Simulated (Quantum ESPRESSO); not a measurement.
# Bands by layer and vacuum level of bilayer T-HfS2, part 4 of 5

Wanted: the bands by layer, the work function or ionisation potential, and valence spectra of bilayer T-HfS2.

Quantum ESPRESSO 7.5; DFT, PBEsol, plane waves, ultrasoft GBRV pseudopotentials, scalar-relativistic (the session's first sound run).

So far, gap on the k-mesh (eV): step 2 (relaxing the atoms) 1.24; step 3 (self-consistent run) 1.25.

### Step 6. With spin–orbit coupling: self-consistent run

This step: DFT, PBEsol, plane waves, norm-conserving PseudoDojo pseudopotentials, with spin-orbit coupling (Quantum ESPRESSO 7.5).

Spin–orbit coupling splits and shifts levels of heavy atoms, so the bands are solved again with spinors.

File scf.in:

```
&control
  calculation = 'scf'
  prefix = 'pes'
  outdir = './tmp'
  pseudo_dir = './pp'
  tprnfor = .true.
/
&system
  ibrav = 0
  nat = 6
  ntyp = 2
  ecutwfc = 58.0
  ecutrho = 232.0
  occupations = 'smearing'
  nbnd = 66
  smearing = 'fd'
  degauss = 0.00147
  noncolin = .true.
  lspinorb = .true.
/
&electrons
  conv_thr = 3.6e-08
  mixing_beta = 0.3
  electron_maxstep = 120
  mixing_mode = 'local-TF'
/
ATOMIC_SPECIES
S 32.0600 S.upf
Hf 178.4900 Hf.upf
CELL_PARAMETERS angstrom
 3.639663910 0.000000000 0.000000000
 -1.819831950 3.152039930 0.000000000
 0.000000000 0.000000000 23.914368010
ATOMIC_POSITIONS crystal
S 0.333333330 0.666666670 0.676103080
Hf 0.000000000 0.000000000 0.616802370
S 0.666666670 0.333333330 0.557486840
S 0.333333330 0.666666670 0.442513160
Hf 0.000000000 0.000000000 0.383197630
S 0.666666670 0.333333330 0.323896920
K_POINTS automatic
12 12 1 0 0 0
```

The run is started by

```console
$ OMP_NUM_THREADS=1 mpirun -n 4 pw.x -nk 4 -in scf.in > scf.out
```

Log:

```text
[banner, memory and clock lines left out]
Program PWSCF v.7.5 starts

          URL

     Message from routine setup:
     using ibrav=0 with symmetry is DISCOURAGED, use correct ibrav instead

     G-vector sticks info

     bravais-lattice index     =            0
     lattice parameter (alat)  =       6.8780  a.u.
     unit-cell volume          =    1851.4351 (a.u.)^3
     number of atoms/cell      =            6
     number of atomic types    =            2
     number of electrons       =        48.00
     number of Kohn-Sham states=           66
     kinetic-energy cutoff     =      58.0000  Ry
     charge density cutoff     =     232.0000  Ry
     scf convergence threshold =      3.6E-08
     mixing beta               =       0.3000
     number of iterations used =            8  local-TF  mixing
     Exchange-correlation= PBESOL
                           (   1   4  10   8   0   0   0)
     Non magnetic calculation with spin-orbit

     celldm(1)=   6.877968  celldm(2)=   0.000000  celldm(3)=   0.000000
     celldm(4)=   0.000000  celldm(5)=   0.000000  celldm(6)=   0.000000

     crystal axes: (cart. coord. in units of alat)
               a(1) = (   1.000000   0.000000   0.000000 )
               a(2) = (  -0.500000   0.866025   0.000000 )
               a(3) = (   0.000000   0.000000   6.570488 )

     reciprocal axes: (cart. coord. in units 2 pi/alat)
               b(1) = (  1.000000  0.577351 -0.000000 )
               b(2) = (  0.000000  1.154701  0.000000 )
               b(3) = (  0.000000 -0.000000  0.152196 )

     PseudoPot. # 1 for S  read from file:
     ./pp/S.upf
     Pseudo is Norm-conserving + core correction, Zval =  6.0
     Generated using ONCVPSP code by D. R. Hamann
     Using radial grid of 1146 points, 10 beta functions with:
                l(1) =   0
                l(2) =   0
                l(3) =   1
                l(4) =   1
                l(5) =   1
                l(6) =   1
                l(7) =   2
                l(8) =   2
                l(9) =   2
               l(10) =   2

     PseudoPot. # 2 for Hf read from file:
     ./pp/Hf.upf
     Pseudo is Norm-conserving + core correction, Zval = 12.0
     Generated using ONCVPSP code by D. R. Hamann
     Using radial grid of 1696 points, 14 beta functions with:
                l(1) =   0
                l(2) =   0
                l(3) =   1
                l(4) =   1
                l(5) =   1
                l(6) =   1
                l(7) =   2
                l(8) =   2
                l(9) =   2
               l(10) =   2
               l(11) =   3
               l(12) =   3
               l(13) =   3
               l(14) =   3

     atomic species   valence    mass     pseudopotential
     S                 6.00    32.06000     S ( 1.00)
     Hf               12.00   178.49000     Hf( 1.00)

     12 Sym. Ops., with inversion, found

   Cartesian axes

     site n.     atom                  positions (alat units)
         1        S      tau(   1) = (  -0.0000000   0.5773500   4.4423272  )
         2        Hf     tau(   2) = (   0.0000000   0.0000000   4.0526926  )
         3        S      tau(   3) = (   0.5000000   0.2886750   3.6629606  )
         4        S      tau(   4) = (  -0.0000000   0.5773500   2.9075274  )
         5        Hf     tau(   5) = (   0.0000000   0.0000000   2.5177954  )
         6        S      tau(   6) = (   0.5000000   0.2886750   2.1281608  )

     number of k points=    19  Fermi-Dirac smearing, width (Ry)=  0.0015
                       cart. coord. in units 2pi/alat
        k(    1) = (   0.0000000   0.0000000   0.0000000), wk =   0.0069444
        k(    2) = (   0.0000000   0.0962251   0.0000000), wk =   0.0416667
        k(    3) = (   0.0000000   0.1924502   0.0000000), wk =   0.0416667
        k(    4) = (   0.0000000   0.2886753   0.0000000), wk =   0.0416667
        k(    5) = (   0.0000000   0.3849004   0.0000000), wk =   0.0416667
        k(    6) = (   0.0000000   0.4811254   0.0000000), wk =   0.0416667
        k(    7) = (   0.0000000  -0.5773505   0.0000000), wk =   0.0208333
        k(    8) = (   0.0833333   0.1443376   0.0000000), wk =   0.0416667
        k(    9) = (   0.0833333   0.2405627   0.0000000), wk =   0.0833333
        k(   10) = (   0.0833333   0.3367878   0.0000000), wk =   0.0833333
        k(   11) = (   0.0833333   0.4330129   0.0000000), wk =   0.0833333
        k(   12) = (   0.0833333   0.5292380   0.0000000), wk =   0.0833333
        k(   13) = (   0.1666667   0.2886753   0.0000000), wk =   0.0416667
        k(   14) = (   0.1666667   0.3849004   0.0000000), wk =   0.0833333
        k(   15) = (   0.1666667   0.4811254   0.0000000), wk =   0.0833333
        k(   16) = (   0.1666667   0.5773505   0.0000000), wk =   0.0416667
        k(   17) = (   0.2500000   0.4330129   0.0000000), wk =   0.0416667
        k(   18) = (   0.2500000   0.5292380   0.0000000), wk =   0.0833333
        k(   19) = (   0.3333333   0.5773505   0.0000000), wk =   0.0138889

     Dense  grid:   110451 G-vectors     FFT dimensions: (  36,  36, 225)

     Initial potential from superposition of free atoms

     starting charge      47.9964, renormalised to      48.0000

     negative rho (up, down):  4.465E-05 0.000E+00
     Starting wfcs are   72 randomized atomic wfcs

     per-process dynamical memory:   336.3 Mb

     Self-consistent Calculation

     iteration #  1     ecut=    58.00 Ry     beta= 0.30
     Davidson diagonalization with overlap
     ethr =  1.00E-02,  avg # of iterations =  4.2

     Threshold (ethr) on eigenvalues was too large:
     Diagonalizing with lowered threshold

     Davidson diagonalization with overlap
     ethr =  8.32E-04,  avg # of iterations =  1.7

     negative rho (up, down):  2.203E-08 0.000E+00

     total energy              =    -314.88908312 Ry
     estimated scf accuracy    <       0.38562462 Ry

     iteration #  2     ecut=    58.00 Ry     beta= 0.30
     Davidson diagonalization with overlap
     ethr =  8.03E-04,  avg # of iterations =  1.1

     negative rho (up, down):  9.881E-06 0.000E+00

     total energy              =    -314.80406146 Ry
     estimated scf accuracy    <       0.21035213 Ry

     iteration #  3     ecut=    58.00 Ry     beta= 0.30
     Davidson diagonalization with overlap
     ethr =  4.38E-04,  avg # of iterations =  3.2

     total energy              =    -314.84102372 Ry
     estimated scf accuracy    <       0.01269528 Ry

     iteration #  4     ecut=    58.00 Ry     beta= 0.30
     Davidson diagonalization with overlap
     ethr =  2.64E-05,  avg # of iterations =  9.7

[...]
ethr =  2.53E-06,  avg # of iterations =  1.0

     negative rho (up, down):  4.721E-05 0.000E+00

     total energy              =    -314.84190593 Ry
     estimated scf accuracy    <       0.00084651 Ry

     iteration #  9     ecut=    58.00 Ry     beta= 0.30
     Davidson diagonalization with overlap
     ethr =  1.76E-06,  avg # of iterations =  2.7

     negative rho (up, down):  2.731E-04 0.000E+00

     total energy              =    -314.84216614 Ry
     estimated scf accuracy    <       0.00025396 Ry

     iteration # 10     ecut=    58.00 Ry     beta= 0.30
     Davidson diagonalization with overlap
     ethr =  5.29E-07,  avg # of iterations =  1.3

     negative rho (up, down):  3.382E-04 0.000E+00

     total energy              =    -314.84215217 Ry
     estimated scf accuracy    <       0.00017959 Ry

     iteration # 11     ecut=    58.00 Ry     beta= 0.30
     Davidson diagonalization with overlap
     ethr =  3.74E-07,  avg # of iterations =  2.4

     negative rho (up, down):  1.876E-04 0.000E+00

     total energy              =    -314.84219132 Ry
     estimated scf accuracy    <       0.00001092 Ry

     iteration # 12     ecut=    58.00 Ry     beta= 0.30
     Davidson diagonalization with overlap
     ethr =  2.28E-08,  avg # of iterations =  4.0

     negative rho (up, down):  2.291E-05 0.000E+00

     total energy              =    -314.84219282 Ry
     estimated scf accuracy    <       0.00002613 Ry

     iteration # 13     ecut=    58.00 Ry     beta= 0.30
     Davidson diagonalization with overlap
     ethr =  2.28E-08,  avg # of iterations =  1.3

     negative rho (up, down):  5.547E-05 0.000E+00

     total energy              =    -314.84218829 Ry
     estimated scf accuracy    <       0.00001805 Ry

     iteration # 14     ecut=    58.00 Ry     beta= 0.30
     Davidson diagonalization with overlap
     ethr =  2.28E-08,  avg # of iterations =  2.1

     negative rho (up, down):  1.462E-05 0.000E+00

     total energy              =    -314.84219240 Ry
     estimated scf accuracy    <       0.00000039 Ry

     iteration # 15     ecut=    58.00 Ry     beta= 0.30
     Davidson diagonalization with overlap
     ethr =  8.11E-10,  avg # of iterations =  2.8

     negative rho (up, down):  9.622E-06 0.000E+00

     total energy              =    -314.84219283 Ry
     estimated scf accuracy    <       0.00000012 Ry

     iteration # 16     ecut=    58.00 Ry     beta= 0.30
     Davidson diagonalization with overlap
     ethr =  2.58E-10,  avg # of iterations =  2.1

     negative rho (up, down):  1.840E-05 0.000E+00

     total energy              =    -314.84219280 Ry
     estimated scf accuracy    <       0.00000015 Ry

     iteration # 17     ecut=    58.00 Ry     beta= 0.30
     Davidson diagonalization with overlap
     ethr =  2.58E-10,  avg # of iterations =  2.0

     End of self-consistent calculation

          k = 0.0000 0.0000 0.0000 ( 13843 PWs)   bands (ev):

   -61.4969 -61.4969 -61.4969 -61.4969 -35.8113 -35.8113 -35.8112 -35.8112
   -28.0997 -28.0997 -28.0993 -28.0993 -28.0012 -28.0012 -28.0012 -28.0012
   -12.8294 -12.8294 -12.6279 -12.6279 -11.3745 -11.3745 -11.0691 -11.0691
    -4.3331  -4.3331  -3.5588  -3.5588  -2.6092  -2.6092  -2.5735  -2.5735
    -2.5733  -2.5733  -2.5366  -2.5366  -1.1359  -1.1359  -0.0360  -0.0360
     0.0060   0.0060   0.1482   0.1482   0.1482   0.1482   0.2663   0.2663
     2.1470   2.1470   2.1750   2.1750   2.1752   2.1752   2.2168   2.2168
     3.0439   3.0439   3.1394   3.1394   5.6436   5.6436   5.7950   5.7956
     5.8739   5.8744

          k = 0.0000 0.0962 0.0000 ( 13883 PWs)   bands (ev):

   -61.4965 -61.4965 -61.4965 -61.4965 -35.8136 -35.8136 -35.8136 -35.8136
   -28.1011 -28.1011 -28.1007 -28.1007 -28.0120 -28.0120 -28.0120 -28.0120
   -12.7472 -12.7472 -12.5463 -12.5463 -11.3759 -11.3759 -11.0838 -11.0838
    -4.2466  -4.2466  -3.5000  -3.5000  -2.7776  -2.7776  -2.6788  -2.6788
    -2.5478  -2.5478  -2.5056  -2.5056  -0.9049  -0.9049  -0.4753  -0.4753
    -0.3363  -0.3363  -0.1246  -0.1246  -0.0080  -0.0080   0.1201   0.1201
     2.1892   2.1892   2.2413   2.2413   2.4189   2.4189   2.4572   2.4572
     3.1855   3.1855   3.3494   3.3494   5.3287   5.3287   5.6309   5.6309
     5.7741   5.7743

          k = 0.0000 0.1925 0.0000 ( 13857 PWs)   bands (ev):

[...]
5.7004   5.7008

          k = 0.0000 0.2887 0.0000 ( 13828 PWs)   bands (ev):

[...]
5.7861   5.7861

          k = 0.0000 0.3849 0.0000 ( 13770 PWs)   bands (ev):

[...]
6.2343   6.2345

          k = 0.0000 0.4811 0.0000 ( 13790 PWs)   bands (ev):

[...]
6.4557   6.4558

          k = 0.0000-0.5774 0.0000 ( 13778 PWs)   bands (ev):

[...]
6.4622   6.4622

          k = 0.0833 0.1443 0.0000 ( 13861 PWs)   bands (ev):

[...]
5.6677   5.6679

          k = 0.0833 0.2406 0.0000 ( 13822 PWs)   bands (ev):

[...]
5.6157   5.6157

          k = 0.0833 0.3368 0.0000 ( 13797 PWs)   bands (ev):

[...]
5.8535   5.8535

          k = 0.0833 0.4330 0.0000 ( 13795 PWs)   bands (ev):

[...]
6.5261   6.5264

          k = 0.0833 0.5292 0.0000 ( 13799 PWs)   bands (ev):

[...]
6.5151   6.5152

          k = 0.1667 0.2887 0.0000 ( 13791 PWs)   bands (ev):

[...]
5.7282   5.7283

          k = 0.1667 0.3849 0.0000 ( 13772 PWs)   bands (ev):

[...]
6.3814   6.3814

          k = 0.1667 0.4811 0.0000 ( 13802 PWs)   bands (ev):

[...]
6.8206   6.8212

          k = 0.1667 0.5774 0.0000 ( 13784 PWs)   bands (ev):

[...]
6.6599   6.6600

          k = 0.2500 0.4330 0.0000 ( 13818 PWs)   bands (ev):

[...]
6.8817   6.8821

          k = 0.2500 0.5292 0.0000 ( 13814 PWs)   bands (ev):

[...]
6.5796   6.5799

          k = 0.3333 0.5774 0.0000 ( 13806 PWs)   bands (ev):

   -61.4897 -61.4897 -61.4897 -61.4897 -35.8504 -35.8504 -35.8504 -35.8504
   -28.1812 -28.1812 -28.1811 -28.1811 -28.1182 -28.1182 -28.1180 -28.1180
   -11.2991 -11.2991 -11.2371 -11.2371 -11.2020 -11.2020 -11.1392 -11.1392
    -3.7903  -3.7903  -3.6036  -3.6036  -3.5272  -3.5272  -3.4147  -3.4147
    -3.3676  -3.3676  -3.1932  -3.1932  -1.8394  -1.8394  -1.7887  -1.7887
    -1.7620  -1.7620  -1.5206  -1.5206  -1.5182  -1.5182  -1.3739  -1.3739
     2.7810   2.7810   2.9309   2.9309   3.6146   3.6146   3.8049   3.8049
     3.8441   3.8441   4.0487   4.0487   6.0062   6.0062   6.1113   6.1123
     6.3954   6.3963

     the Fermi energy is     0.9027 ev

!    total energy              =    -314.84219277 Ry
     estimated scf accuracy    <          3.0E-09 Ry
     smearing contrib. (-TS)   =      -0.00000000 Ry
     internal energy E=F+TS    =    -314.84219277 Ry

     The total energy is F=E-TS. E is the sum of the following terms:
     one-electron contribution =   -1780.22535982 Ry
     hartree contribution      =     892.58279676 Ry
     xc contribution           =     -82.00793001 Ry
     ewald contribution        =     654.80830030 Ry

     convergence has been achieved in  17 iterations

     Forces acting on atoms (cartesian axes, Ry/au):

     atom    1 type  1   force =     0.00000000   -0.00000000    0.00240368
     atom    2 type  2   force =     0.00000000   -0.00000000    0.00222141
     atom    3 type  1   force =     0.00000000    0.00000000    0.00074152
     atom    4 type  1   force =     0.00000000    0.00000000   -0.00074152
     atom    5 type  2   force =    -0.00000000    0.00000000   -0.00222141
     atom    6 type  1   force =    -0.00000000    0.00000000   -0.00240368

     Total force =     0.004746     Total SCF correction =     0.000097

     XML data file, charge density, pseudopotentials, collected wavefunctions

                                        0.00s GPU  (     401 calls)
```

Elapsed: 7.5 min, on 4 MPI ranks of Arm Neoverse V1, shared host.

Numbers from this step:

| Quantity | Value |
| --- | --- |
| free energy | -4283.6463 eV |
| Fermi energy | 0.9027 eV |
| gap on the k-mesh | 1.171 eV |

### Step 7. With spin–orbit coupling: planar potential

pp.x writes the bare plus Hartree potential and average.x takes its planar mean, whose flat part in the vacuum is the vacuum level.

File pp.in:

```
&inputpp
  prefix = 'pes'
  outdir = './tmp'
  filplot = 'v.dat'
  plot_num = 11
/
```

File average.in:

```
1
v.dat
1.0
400
3
3.779
```

The run is started by

```console
$ OMP_NUM_THREADS=1 pp.x -in pp.in > pp.out
$ OMP_NUM_THREADS=1 average.x < average.in > average.out
```

Log:

```text
[banner, memory and clock lines left out]
Program POST-PROC v.7.5 starts

          URL

     ./tmp/pes.save/

     IMPORTANT: XC functional enforced from input :
     Exchange-correlation= PBESOL
                           (   1   4  10   8   0   0   0)
     Any further DFT definition will be discarded
     Please, verify this is what you really want

     G-vector sticks info

     Calling punch_plot, plot_num =  11
     Writing data to file  v.dat
     Message from routine chdens:
     namelist plot not found or invalid, exiting
```

Wall time 1.7 s (1 MPI rank).

This step gave:

```
ionisation potential, upper face                                    : 6.312 eV
upper vacuum level less the lowest empty level (Kohn–Sham affinity) : 5.141 eV
ionisation potential, lower face                                    : 6.312 eV
```

The planar mean, electrostatic potential oscillates, so the rows of the table below give means over windows of 1.82 Å about each position, cut where the curve ends. Its maxima inside the range that stand out by 2 % of the span (Å: eV): 8.3: -6.29, 10.0: -6.30, 12.0: 5.33, 13.9: -6.30, 15.6: -6.29. Its minima: 7.8: -9.66, 9.1: -17.7, 10.5: -9.72, 13.4: -9.72, 14.8: -17.7, 16.1: -9.66.

From the valence-band maximum. The planar mean, electrostatic potential by z; means over each step:

```
z (Å)  planar mean, electrostatic potential (eV)
 0.91                                       6.31
 2.73                                       6.31
 4.55                                       6.31
 6.37                                       4.76
 8.19                                      -9.08
10.01                                      -10.1
11.83                                       3.02
13.65                                      -8.00
15.47                                      -10.8
17.29                                       3.22
19.11                                       6.30
20.93                                       6.31
22.75                                       6.31
```

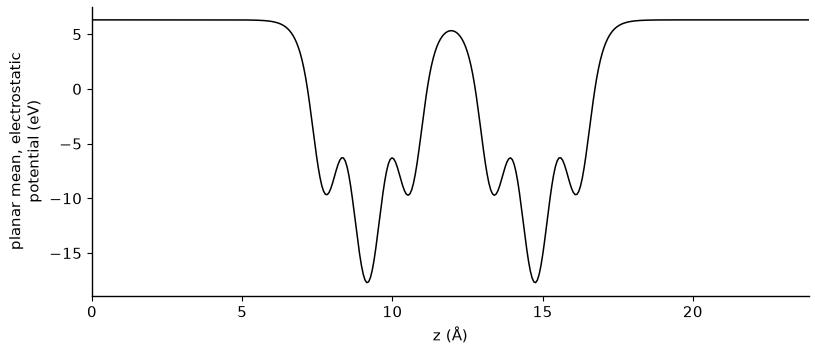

Planar mean, electrostatic potential against z.

(Part 4 of 5 ends here.)

[Logs are printed without paths, hosts, clocks, repeated set-up lines and the standing remarks that a program may print on its own settings, such as how far it seeks lower states.]

[Hosts, paths, dates, database ids (printed as entryN), source tags and the programs' standing remarks are cut or masked in the printed files.]

[Maps of the electrostatic potential energy from the unnamed code leave out the sawtooth potential of an applied field or a dipole correction, so their vacuum need not be flat; work functions include it.]
